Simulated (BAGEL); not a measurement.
# HBS (SMILES B=S) at B3LYP/6-31G(d) (density fitting with cc-pvqz-jkfit, spherical functions)

Aim: the energy change on altering one bond length of HBS at B3LYP/6-31G* (density fitting with cc-pvqz-jkfit, spherical functions), from 2 runs. 

The results are computed with BAGEL 1.2.2.

3 further runs of the same task are left out: 3 set aside as unsound or not needed.

**What was measured.**

NIST CCCBDB quotes, for the gas: dipole moment 1.3 D.

How close the calculation comes is told below.

**1. Starting point**

The species is HBS (3 atoms), meant as a singlet with charge 0. SMILES: `B=S`. The coordinates come from a PBE0-D4/def2-TZVP relaxation.

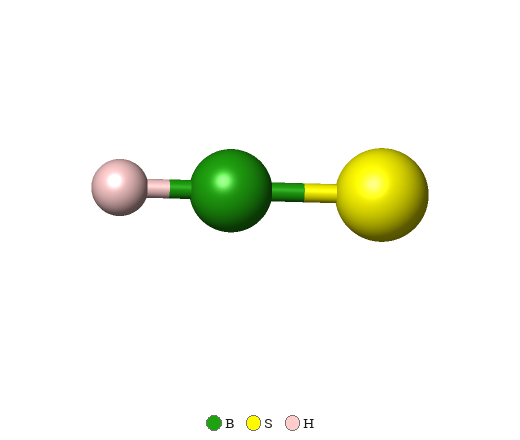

Viewed from a chosen angle; boron green, sulfur yellow, hydrogen pink.

**2. A single-point energy at B3LYP/6-31G(d) (density fitting with cc-pvqz-jkfit, spherical functions)**

The input, input.json:

```json
{ "bagel": [

{
  "title": "molecule",
  "basis": "6-31gs.json",
  "df_basis": "cc-pvqz-jkfit",
  "angstrom": true,
  "geometry": [
    { "atom": "B", "xyz": [      -0.038660,      -0.014560,       0.134750 ] },
    { "atom": "S", "xyz": [       0.399170,       0.147640,      -1.393290 ] },
    { "atom": "H", "xyz": [      -0.360510,      -0.133080,       1.258530 ] }
  ]
},

{
  "title": "ks",
  "xc_func": "b3lyp"
},

{
  "title": "print",
  "file": "orbitals.molden",
  "orbitals": true
}

]}
```

The basis set 6-31G* is read from a file made from the Basis Set Exchange's data (not shown).

Started as:

```sh
$ BAGEL_NUM_THREADS=1 BAGEL input.json > input.out
```

The log of the run:

```text
* using 1 threads per process

  ===============================================================
  ===============================================================

  *** Geometry ***

  { "atom" : "B", "xyz" : [     -0.073057,     -0.027514,      0.254641 ] },
  { "atom" : "S", "xyz" : [      0.754322,      0.278999,     -2.632937 ] },
  { "atom" : "H", "xyz" : [     -0.681265,     -0.251485,      2.378277 ] },

  Number of auxiliary basis functions:      305

  Since a DF basis is specified, we compute 2- and 3-index integrals:
    o Being stored without compression. Storage requirement is 0.003 GB

  Number of basis functions:       34
  Number of electrons      :       22

    * METHOD: MOLECULE                             0.05

  *** Kohn-Sham DFT ***

    * Removing 3535 points whose weight is below 1.00e-10
    * Grid points: 41183

  === Nuclear Repulsion ===
    31.8010848270

       - DIIS with orbital gradients will be used.

  === KS iteration (b3lyp / 6-31gs.json) ===
      0       -414.39797487          0.11429342           0.05
      1       -411.22939523          0.22339607           0.04
      2       -414.56706170          0.15042085           0.04
      3       -421.24577659          0.11597704           0.04
      4       -423.56303859          0.02060926           0.04
      5       -423.59103226          0.02287825           0.04
      6       -423.59361507          0.02178058           0.04
      7       -423.59238235          0.02202984           0.04
      8       -423.64906340          0.00333438           0.04
      9       -423.65044717          0.00048397           0.04
     10       -423.65047704          0.00002426           0.04
     11       -423.65047711          0.00001161           0.04
     12       -423.65047713          0.00000060           0.04
     13       -423.65047713          0.00000008           0.04
     14       -423.65047713          0.00000001           0.04
     15       -423.65047713          0.00000000           0.04
    * SCF iteration converged.

    * Permanent dipole moment:
           (    0.166450,     0.061687,    -0.580897) a.u.

    * METHOD: KS                                   0.67

    * METHOD: PRINT                                0.00

  ===============================================================
```

Run time: 0.88 s. Hardware: 1 thread of Arm Neoverse V2, shared host.

**3. The distorted shape at the same level**

The input, input.json:

```json
{ "bagel": [

{
  "title": "molecule",
  "basis": "6-31gs.json",
  "df_basis": "cc-pvqz-jkfit",
  "angstrom": true,
  "geometry": [
    { "atom": "B", "xyz": [       0.009618,       0.003218,      -0.033820 ] },
    { "atom": "S", "xyz": [       0.447448,       0.165418,      -1.561860 ] },
    { "atom": "H", "xyz": [      -0.360510,      -0.133080,       1.258530 ] }
  ]
},

{
  "title": "ks",
  "xc_func": "b3lyp"
},

{
  "title": "print",
  "file": "orbitals.molden",
  "orbitals": true
}

]}
```

The basis set 6-31G* is read from a file made from the Basis Set Exchange's data (not shown).

Started as:

```sh
$ BAGEL_NUM_THREADS=1 BAGEL input.json > input.out
```

The log of the run:

```text
* using 1 threads per process

  ===============================================================
  ===============================================================

  *** Geometry ***

  { "atom" : "B", "xyz" : [      0.018175,      0.006081,     -0.063911 ] },
  { "atom" : "S", "xyz" : [      0.845554,      0.312595,     -2.951488 ] },
  { "atom" : "H", "xyz" : [     -0.681265,     -0.251485,      2.378277 ] },

  Number of auxiliary basis functions:      305

  Since a DF basis is specified, we compute 2- and 3-index integrals:
    o Being stored without compression. Storage requirement is 0.003 GB

  Number of basis functions:       34
  Number of electrons      :       22

    * METHOD: MOLECULE                             0.05

  *** Kohn-Sham DFT ***

    * Removing 3353 points whose weight is below 1.00e-10
    * Grid points: 41365

  === Nuclear Repulsion ===
    31.3248548101

       - DIIS with orbital gradients will be used.

  === KS iteration (b3lyp / 6-31gs.json) ===
      0       -414.52141719          0.11248490           0.05
      1       -411.61908758          0.22201608           0.04
      2       -414.67957744          0.15170125           0.04
      3       -421.21462090          0.12019787           0.03
      4       -423.55054177          0.02082136           0.04
      5       -423.57381298          0.02418361           0.04
      6       -423.58288838          0.02162624           0.04
      7       -423.57316937          0.02353297           0.04
      8       -423.63311863          0.00690952           0.04
      9       -423.63858566          0.00016625           0.04
     10       -423.63858877          0.00003866           0.04
     11       -423.63858902          0.00000241           0.04
     12       -423.63858902          0.00000019           0.04
     13       -423.63858902          0.00000004           0.04
     14       -423.63858902          0.00000001           0.04
     15       -423.63858902          0.00000000           0.04
    * SCF iteration converged.

    * Permanent dipole moment:
           (    0.157141,     0.058225,    -0.548424) a.u.

    * METHOD: KS                                   0.66

    * METHOD: PRINT                                0.00

  ===============================================================
```

Run time: 0.88 s. Hardware: 1 thread of Arm Neoverse V2, shared host.

**4. Outcome**

Level: B3LYP/6-31G* (density fitting with cc-pvqz-jkfit, spherical functions).

```
                                                         quantity          value
                                        first shape: total energy  -423.65048 Eh
                                       first shape: dipole moment         1.54 D
                                         first shape: HOMO energy       -8.16 eV
                                         first shape: LUMO energy       -1.09 eV
                                       first shape: HOMO–LUMO gap        7.07 eV
                                    distorted shape: total energy  -423.63859 Eh
                                   distorted shape: dipole moment         1.46 D
                                     distorted shape: HOMO energy       -8.21 eV
                                     distorted shape: LUMO energy       -1.11 eV
                                   distorted shape: HOMO–LUMO gap        7.10 eV
energy change with the B1–H3 bond stretched from 1.175 to 1.351 Å       0.323 eV
```

**Reading.** With the B1–H3 bond stretched from 1.175 to 1.351 Å the energy rises by 0.32 eV (7.5 kcal/mol). The first shape isn't relaxed at this level, so the change isn't measured from a minimum. The measured dipole moment is 1.30 D (NIST CCCBDB); the computed value is 0.24 D (19 %) too high.
